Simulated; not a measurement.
# In_Hf in HfCl₄: formation energy and charge states

In on a Hf site (In_Hf) in HfCl₄ (P2/c), in a supercell of 80 atoms. The energies are PBEsol results of an electronic-structure code. Formation energies are given with chemical potentials of the pure elements. For Hf that is the Hf-rich limit. Other conditions shift all charge states alike, by an amount that depends on the compounds of In too. Each straight piece belongs to one charge state, whose charge is the slope; dots mark the transition levels.

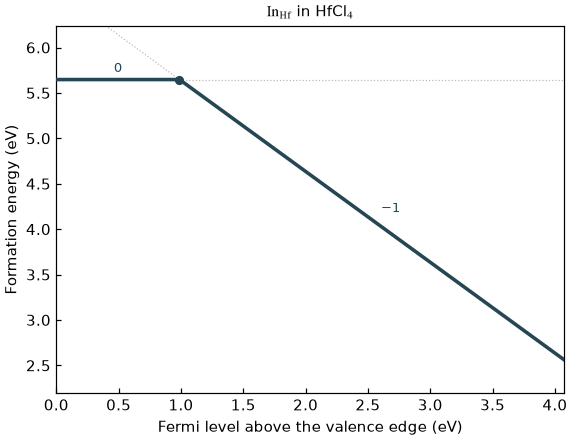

As the Fermi level rises through the gap, the lowest state goes 0 → −1. The transition level is ε(0/−1) = 0.99 eV, counted from the valence edge.

| charge state | formation energy at the valence edge (eV) | at the conduction edge (eV) |
| --- | --- | --- |
| 0 | 5.65 | 5.65 |
| −1 | 6.64 | 2.56 |

Charge states from 0 to −1 were run. Charged states carry corrections for the periodic images and the potential's zero, of up to 0.39 eV. PBEsol gives a gap of 4.07 eV, probably less than the measured one, and it can misplace deep levels by an eV or more. In is taken from the pure element. If one of its compounds is more stable under these conditions, the defect costs more, by the same amount in every charge state. Whether HfCl₄ takes this structure at room conditions isn't tested here.

Unless a measurement is named, the values are calculated.

Measured cost of this study's runs, whether or not they are used above, on shared hosts:

| run | level | formula | atoms | charge | k-mesh | cutoff | hardware | wall time |
| --- | --- | --- | --- | --- | --- | --- | --- | --- |
| cell relaxation | PBEsol | HfCl4 | 10 | 0 | 5×4×5 | 420 eV | 32 threads of Arm Neoverse V2 | 13 s |
| DFPT phonons | PBEsol | HfCl4 | 10 | 0 | 4×3×4 | 420 eV | 32 threads of Arm Neoverse V2 | 47 s |
| relaxation of atoms | PBEsol | Hf15InCl64 | 80 | -1 | 1×1×1 | 420 eV | 1 × NVIDIA GB200 with 32 threads of Arm Neoverse V2 | 7.3 s |
| relaxation of atoms | PBEsol, spin-polarised | Hf15InCl64 | 80 | 0 | 1×1×1 | 420 eV | 1 × NVIDIA GB200 with 32 threads of Arm Neoverse V2 | 23 s |
| relaxation of atoms and bands | PBEsol | HfCl4 | 40 | 0 | 1×2×1 | 420 eV | 1 × NVIDIA GB200 with 32 threads of Arm Neoverse V2 | 17 s |
| place-levels (post-processing) | PBEsol | Hf15InCl64 | 80 | 0 | – | – | 32 threads of Arm Neoverse V2 | 0.07 s |

Each time is that of one step. Some steps read the files of earlier runs, which need not all be listed here.
